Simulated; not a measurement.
Run report: ZrV₂Ga₄, single-point calculation

ZrV₂Ga₄ (I4/mmm, 7 atoms in the cell), computed with DFT LDA, scalar-relativistic, plane waves, PAW, no spin polarisation.

The structure derives from a Materials Project entry.

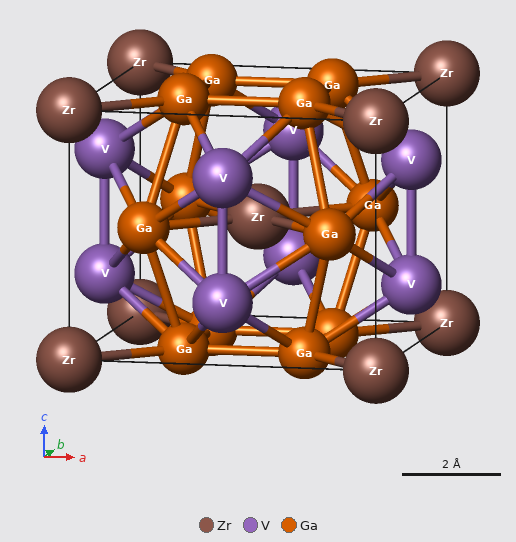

Figure 1. The structure as given in the input (ball-and-stick view of the cell 2 times as large as that of the calculation, set on its symmetry axes, seen slightly off an axis). An atom can appear more than once, as a periodic image.

## The input
```yaml
crystal:
  lattice:
    - [0.0, 0.0, 5.16269906]
    - [-3.21733597, 3.21733597, 2.58134953]
    - [-3.21733597, -3.21733597, 2.58134953]
  atoms:
    - { symbol: Zr, position: [0.0, 0.0, 0.0] }
    - { symbol: V, position: [0.25, 0.5, 0.5] }
    - { symbol: V, position: [0.75, 0.5, 0.5] }
    - { symbol: Ga, position: [0.30305839, 0.0, 0.39388321] }
    - { symbol: Ga, position: [0.69694161, 0.0, 0.60611679] }
    - { symbol: Ga, position: [0.6969416, 0.60611679, 0.0] }
    - { symbol: Ga, position: [0.30305839, 0.39388322, 0.0] }
basis:
  ecutwfc: 420
  fft_grid_basis: typed
kpoints:
  mp_grid: { grid: [8, 8, 8] }
hamiltonian:
  xc: lda
  pseudopotentials: { kind: paw }
scf:
  occupations: { method: gaussian, width: 0.05 }
output:
  forces: true
  stress: true
  eigenvalues: true
  bader: true
  write_density: true
  volumetric_format: npy
```

Run on 2 threads of Arm Neoverse N1, 98 GiB of memory available, shared host.

Command:
```bash
dft run input.yaml --threads 2 --pin off --max-ram 4096MiB --backend cpu --events-out ev --progress --plain --runs-dir out
```

## Output
```
Engine: dft, aarch64-unknown-linux-gnu
Pseudopotentials: kind: paw
Pseudopotential: Zr, paw, valence charge 12, recommended cutoff 420 eV (normal), Zr.paw
Pseudopotential: V, paw, valence charge 13, recommended cutoff 420 eV (normal), V.paw
Pseudopotential: Ga, paw, valence charge 13, recommended cutoff 420 eV (normal), Ga.paw
Functional definition: SPW92
  exchange = slater_x
  correlation = pw_c
Crystal: 7 atoms, lattice volume = 106.881 Å³
Basis set: ecut = 420 eV, 2113 PW (Γ)
Bands: 54, of which v1, the nominal top of the filled ones, is band 45 counted from 1 (44 counted from 0)
Symmetry: 16 space group operations
Space group: I4/mmm (ITA 139), of the structure as read, at distance tolerance 4.7e-5 Å
k-points: 59 of 512
Non-local potential: Zr, projectors of the file, l = 0: 3, l = 1: 2, l = 2: 2, l = 3: 2
Non-local potential: V, projectors of the file, l = 0: 3, l = 1: 2, l = 2: 3, l = 3: 1
Non-local potential: Ga, projectors of the file, l = 0: 2, l = 1: 2, l = 2: 3, l = 3: 1
PAW form: soft (Blöchl's): semilocal exchange-correlation on the pseudo side does not see the compensation charge
PAW frozen core: Zr, regenerated for the run's functional, and the local potential with it (the file was generated under x = pbe(κ = 0.804, μ = 0.2195149727645171), c = pbe(β = 0.06672455060314922))
PAW frozen core: V, regenerated for the run's functional, and the local potential with it (the file was generated under x = pbe(κ = 0.804, μ = 0.2195149727645171), c = pbe(β = 0.06672455060314922))
PAW frozen core: Ga, regenerated for the run's functional, and the local potential with it (the file was generated under x = pbe(κ = 0.804, μ = 0.2195149727645171), c = pbe(β = 0.06672455060314922))
PAW one-centre angular grid: Zr, 590 points (default); XC on 64 Gauss nodes
PAW one-centre angular grid: V, 590 points (default); XC on 64 Gauss nodes
PAW one-centre angular grid: Ga, 590 points (default); XC on 64 Gauss nodes
Initial density: superposition of atomic densities (neutral atoms: chi_scale 0, normalization atom), corrected by the library's trained network
Initial wavefunctions: pseudopotential atomic-orbital guess
Functional: x = slater, c = lda
SCF iter   1: F=—  HF=-24629.473847 eV  |F-HF|=—  |Δ(HF+E_count)|=         —  Δρ=8.38e-3  dr2=4.57e-2  ethr=1.77e-3  ⟨swp⟩=6.1  Hψ=10826  notcnv=0  defer=2
preconditioner: auto → Kerker (q_TF=auto, 2.651 Å⁻¹)  [metal: Δε(μ)=0.008 eV  Ē_g=13.442 eV  σ=0.050 eV  W_gap=0.09  n_scr=34 (ndim 8)  ℏωp=30.5 eV  f_vac=0.000  D(μ)=2.83/eV (n_scr^D=16)]
SCF iter   2: F=—  HF=-24629.465843 eV  |F-HF|=—  |Δ(HF+E_count)|=   8.00e-3  Δρ=4.01e-3  dr2=1.35e-2  ethr=5.08e-5  ⟨swp⟩=2.8  Hψ=5812  notcnv=0  defer=140
SCF iter   3: F=—  HF=-24629.463613 eV  |F-HF|=—  |Δ(HF+E_count)|=   2.23e-3  Δρ=1.30e-3  dr2=1.05e-3  ethr=1.50e-5  ⟨swp⟩=2.8  Hψ=4840  notcnv=0  defer=140
SCF iter   4: F=—  HF=-24629.462952 eV  |F-HF|=—  |Δ(HF+E_count)|=   6.61e-4  Δρ=4.63e-4  dr2=2.96e-4  ethr=1.16e-6  ⟨swp⟩=2.0  Hψ=4221  notcnv=0  defer=140
SCF iter   5: F=—  HF=-24629.462866 eV  |F-HF|=—  |Δ(HF+E_count)|=   8.55e-5  Δρ=1.04e-4  dr2=1.24e-5  ethr=3.29e-7  ⟨swp⟩=2.2  Hψ=4927  notcnv=0  defer=140
SCF iter   6: F=—  HF=-24629.462867 eV  |F-HF|=—  |Δ(HF+E_count)|=   3.70e-7  Δρ=2.70e-5  dr2=8.74e-7  ethr=1.38e-8  ⟨swp⟩=2.0  Hψ=4975  notcnv=0  defer=140
SCF iter   7: F=-24629.462867 eV  HF=-24629.462867 eV  |F-HF|=2.40e-8  |Δ(HF+E_count)|=   6.55e-8  Δρ=5.70e-6  dr2=3.37e-8  ethr=1.11e-10  ⟨swp⟩=8.0  Hψ=13244  notcnv=0
SCF 1 converged in 7 iterations: F = -24629.462867 eV  dr2 = 3.37e-8
  greatest PAW one-centre occupation: 1.000 electrons in one spin orbital (limit 2), on the V atom at site 2 (counted from 0), in its partial waves of l = 0
```

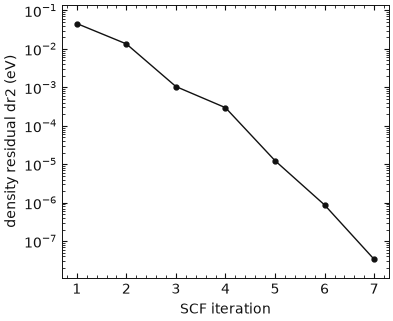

Figure 2. Convergence of the self-consistent field: density residual dr2 against the SCF iteration. The residual falls at every step.

```
SCF converged after 7 iterations
Free energy (F): -24629.462867 eV
Harris-Foulkes:  -24629.462867 eV  (|F-HF|=2.40e-8)
Internal energy: -24629.459572 eV  (E = F + TS)
E sigma→0 (E₀):  -24629.461219 eV
Entropy (-TS):   -0.003295 eV (-0.471 meV/atom)
Fermi energy:    14.206836 eV
--- Per-component energies (eV) ---
  E_band       = -366.271347
  E_kinetic    = 1476.987688
  E_local      = -9177.769521  (includes V_loc(G=0)·N_el)
  E_nonlocal   = 1703.043243
  E_hartree    = 4259.329895
  E_xc         = -700.751211
  E_vxc        = -762.875083  (∫ρ·V_xc dr)
  E_paw        = -12616.753308  (= ΣΔE_a)
  E_vpaw       = -2124.317205  (= ΣTr[D̂ρ^β])
  E_aug_tail   = 0.000055  (compensation charges beyond the density's cutoff)
  E_ewald      = -9581.523032
  E_core_change = 7.976620  (= ΣΔE_core)
  E_smearing   = -0.003295  (= −TS)
  E_closure    = -0.000000  (closes the sum)
  Σ components = -24629.462867   (vs F -24629.462867, Δ=0.00e0)
--- Forces (eV/Å), atoms counted from 1 ---
  atom   1  Zr     0.00000000    -0.00000000    -0.00000000
  atom   2  V      0.00000000     0.00000000     0.00000000
  atom   3  V      0.00000000     0.00000000     0.00000000
  atom   4  Ga    -0.05050828    -0.05050828     0.00000000
  atom   5  Ga     0.05050828     0.05050828     0.00000000
  atom   6  Ga     0.05050828    -0.05050828     0.00000000
  atom   7  Ga    -0.05050828     0.05050828    -0.00000000
  max |Σ_I F_I| component: 2.08e-17 eV/Å
--- Stress (GPa, compression-positive) ---
       -7.002658       0.000000       0.000000
        0.000000      -7.002658       0.000000
        0.000000       0.000000      -6.628455
  P = ⅓ Tr σ = -6.8779 GPa (-68.779 kbar)
--- Band table (eV; the first three rows and the last of 59) ---
  k-point 0: bands = ["-49.2724", "-49.1799", "-34.6075", "-23.6802", "-23.4965", "-23.4965", "-23.4171", "-23.4171", "-23.0275", "-12.7430", "-12.7089", "-12.7089", "-0.8235", "-0.7632", "-0.7485", "-0.7357", "-0.6738", "-0.6738", "-0.6441", "-0.5806", "-0.5806", "-0.5647", "-0.5411", "-0.5411", "-0.5145", "-0.4256", "-0.4222", "-0.4222", "-0.3992", "-0.3243", "-0.3243", "-0.2506", "3.3127", "7.6755", "9.2089", "9.2089", "10.8671", "11.2854", "11.2854", "12.2889", "12.2889", "12.4429", "12.7217", "13.2023", "13.6383", "14.7505", "14.9712", "15.6073", "15.9640", "15.9640", "16.6122", "16.6122", "17.5140", "17.6980"]
  k-point 1: bands = ["-49.2724", "-49.1799", "-34.6075", "-23.6804", "-23.4970", "-23.4965", "-23.4171", "-23.4171", "-23.0275", "-12.7430", "-12.7101", "-12.7090", "-0.8179", "-0.7589", "-0.7459", "-0.7284", "-0.6790", "-0.6724", "-0.6439", "-0.5892", "-0.5802", "-0.5602", "-0.5430", "-0.5402", "-0.5117", "-0.4351", "-0.4201", "-0.4142", "-0.3969", "-0.3321", "-0.3262", "-0.2560", "3.4332", "7.4356", "9.0882", "9.2591", "11.1100", "11.3347", "11.3527", "12.0261", "12.1449", "12.4790", "12.7816", "13.2175", "13.6317", "14.7561", "15.2594", "15.3814", "15.9442", "15.9682", "16.4366", "16.4957", "17.3648", "17.7994"]
  k-point 2: bands = ["-49.2724", "-49.1799", "-34.6075", "-23.6806", "-23.4980", "-23.4964", "-23.4172", "-23.4169", "-23.0276", "-12.7430", "-12.7129", "-12.7090", "-0.8042", "-0.7492", "-0.7430", "-0.7087", "-0.6899", "-0.6684", "-0.6426", "-0.6074", "-0.5801", "-0.5601", "-0.5382", "-0.5263", "-0.5112", "-0.4464", "-0.4137", "-0.4067", "-0.4022", "-0.3485", "-0.3304", "-0.2703", "3.7844", "6.7978", "9.0920", "9.3964", "10.7606", "11.3983", "11.5326", "11.8699", "12.3663", "12.4784", "12.7552", "13.2222", "13.5986", "14.7282", "14.9343", "15.8999", "15.9276", "15.9867", "16.4268", "16.4313", "16.8210", "17.8422"]
  k-point 58: bands = ["-49.2263", "-49.2263", "-34.6074", "-23.4604", "-23.4576", "-23.4567", "-23.4556", "-23.3596", "-23.3596", "-12.7480", "-12.7123", "-12.7123", "-0.7855", "-0.7639", "-0.7216", "-0.7216", "-0.7155", "-0.6955", "-0.6378", "-0.6378", "-0.6236", "-0.5350", "-0.5350", "-0.4806", "-0.4806", "-0.4275", "-0.4119", "-0.4044", "-0.3659", "-0.3480", "-0.3480", "-0.2878", "5.3765", "6.6696", "6.6696", "7.7360", "11.6089", "11.8694", "12.2959", "12.2959", "12.5545", "13.1277", "13.2847", "13.2847", "14.1246", "14.1246", "14.5110", "15.4715", "15.9003", "16.0730", "16.0730", "16.8877", "17.4389", "17.4389"]
--- Bader charges: 7 sites ---
  site symbol  charge [e]  shift [e]
     0     Zr      1.2129     0.0000
     1      V      0.5592     0.0051
     2      V      0.5592     0.0051
     3     Ga     -0.5828     0.0026
     4     Ga     -0.5828     0.0026
     5     Ga     -0.5828     0.0026
     6     Ga     -0.5828     0.0026
  estimated error of the sums over rays = 9.2e-4 e
```

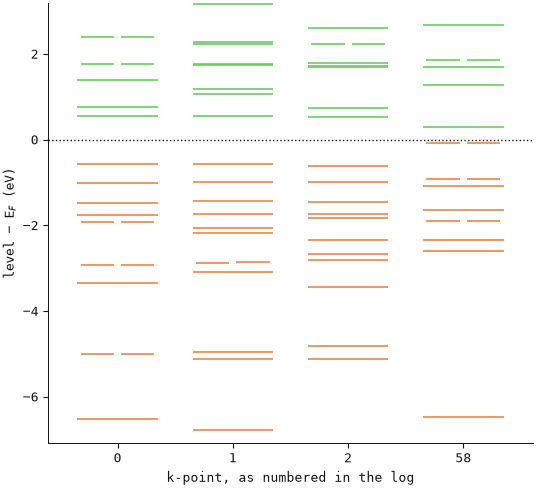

Figure 3. Kohn–Sham levels near the Fermi level (dotted) at the few k-points that the log prints; levels within 0.02 eV of each other stand side by side. The system is metallic on the full mesh.

## Summary

- outcome: converged
- space group (tolerance 0.01 Å): I4/mmm (139)
- electrons treated: 90
- free energy: −24629.4629 eV
- Fermi energy: 14.207 eV
- gap on the k-point mesh: none (metallic)
- pressure: −6.88 GPa
- largest force (length of the vector): 0.071 eV/Å
- wall time: 59 s (CPU time 1.9 min)
- peak memory: 0.56 GiB

## Notes

The run has no spin polarisation, so a magnetic state may lie lower. The cell is under a tension of 6.9 GPa at this level, so it is not at its equilibrium volume.
